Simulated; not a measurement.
# Formation energy of Hg_i in Al₂HgS₄

A Hg interstitial, placed in a void with 4 neighbours (Hg_i) in Al₂HgS₄ (Fd3̄m), in a supercell of 56 atoms. The energies are PBEsol results of an electronic-structure code. Formation energies are given with chemical potentials of the pure elements. For Hg this is the Hg-rich limit, where the defect costs the least; other conditions shift all charge states alike. Each straight piece belongs to one charge state, whose charge is the slope; dots mark the transition levels.

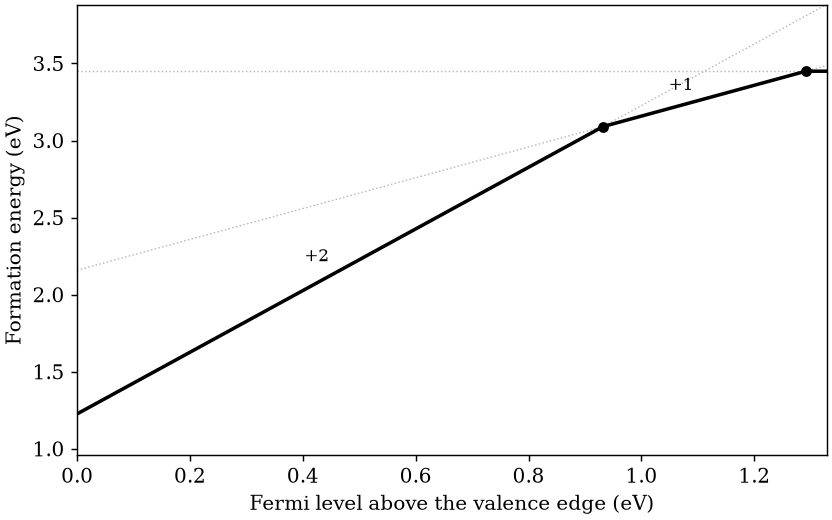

**Which charge state is the lowest with the Fermi level 0.8 eV above the valence edge, and what does the defect cost there?** +2, at 2.83 eV.

**Where is the level ε(+1/0)?** 1.29 eV above the valence edge, which is 0.04 eV below the conduction edge.

**Does it act as a donor or an acceptor when the Fermi level is in the middle of the gap?** As a donor: it is positively charged.

Levels within about 0.2 eV of a band edge can't be told from shallow ones in a cell of 56 atoms. Charge states from +2 to −1 were run. In charge state −1 carriers would sit in a band of the host, so it is left out. Only this site was run; in some charge states another one may be lower. Charged states carry corrections for the periodic images and the potential's zero, of up to 1.35 eV. PBEsol gives a gap of 1.33 eV, probably less than the measured one, and it can misplace deep levels by several tenths of an eV. The host's structure is taken as given; whether Al₂HgS₄ has it at room conditions isn't tested.

Unless a measurement is named, the values are calculated.

Measured cost of this study's runs, whether or not they are used above, all on 4 threads of Arm Neoverse V2, shared host:

| run | level | formula | atoms | charge | k-mesh | cutoff | runs | wall time |
| --- | --- | --- | --- | --- | --- | --- | --- | --- |
| relaxation of atoms | PBEsol, spin-polarised | Al16Hg9S32 | 57 | -1 | 1×1×1 | 420 eV | 1 | 2.1 min |
| relaxation of atoms | PBEsol | Al16Hg9S32 | 57 | 0 | 1×1×1 | 420 eV | 1 | 2.9 min |
| relaxation of atoms | PBEsol, spin-polarised | Al16Hg9S32 | 57 | +1 | 1×1×1 | 420 eV | 1 | 2.7 min |
| relaxation of atoms | PBEsol | Al16Hg9S32 | 57 | +2 | 1×1×1 | 420 eV | 1 | 1.8 min |
| relaxation of atoms | PBEsol | Al2HgS4 | 56 | 0 | 1×1×1 | 420 eV | 1 | 24 s |
| SCF and bands | PBEsol | Al2HgS4 | 14 | 0 | 5×5×5 | 420 eV | 2 | 34 to 36 s each |
| SCF and fields at the nuclei, from a saved state | PBEsol, spin-polarised | Al16Hg9S32 | 57 | -1 | 2×2×2 | 420 eV | 1 | 2.9 min |
| SCF, from a saved state | PBEsol | Al16Hg9S32 | 57 | 0 | 2×2×2 | 420 eV | 4 | 64 to 77 s each |
| SCF and fields at the nuclei, from a saved state | PBEsol, spin-polarised | Al16Hg9S32 | 57 | +1 | 2×2×2 | 420 eV | 1 | 2.6 min |
| SCF, from a saved state | PBEsol | Al16Hg9S32 | 57 | +2 | 2×2×2 | 420 eV | 1 | 82 s |
| SCF | PBEsol | Al2HgS4 | 56 | 0 | 2×2×2 | 420 eV | 1 | 23 s |
| place-levels (post-processing) | PBEsol | Al16Hg9S32 | 57 | 0 | – | – | 1 | 0.43 s |

Each time is that of one step. Some steps read the files of earlier runs, which need not all be listed here.
